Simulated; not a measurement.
# Which axis? Three views of Ca₂Si

Ca₂Si, orthorhombic, space group Pnma (No. 62), with a = 7.296 Å, b = 4.739 Å and c = 8.820 Å. The picture shows the structure after relaxing cell and atoms with LDA.

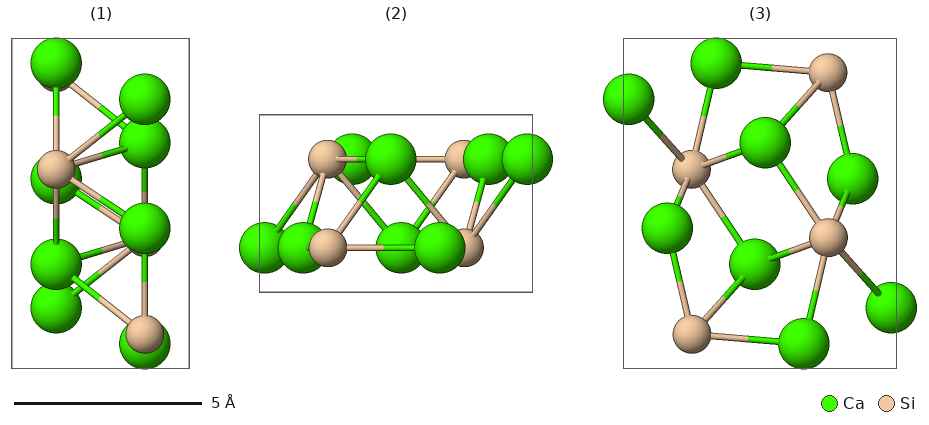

**Panel (1) looks down which axis?** Down a: its outline is spanned by b and c (4.74 by 8.82 Å), which the scale bar confirms.

**Panel (2) looks down which axis?** Down c: its outline is spanned by a and b (7.30 by 4.74 Å), which the scale bar confirms.

**Panel (3) looks down which axis?** Down b: its outline is spanned by a and c (7.30 by 8.82 Å), which the scale bar confirms.

The structure is taken as given: this run doesn't tell whether it is the form that the compound takes at room conditions.

Run time: 3.8 min on 4 threads of Arm Neoverse V1, shared host (cell relaxation, LDA, Ca2Si, 12 atoms, k-mesh 6×10×6, cutoff 420 eV).
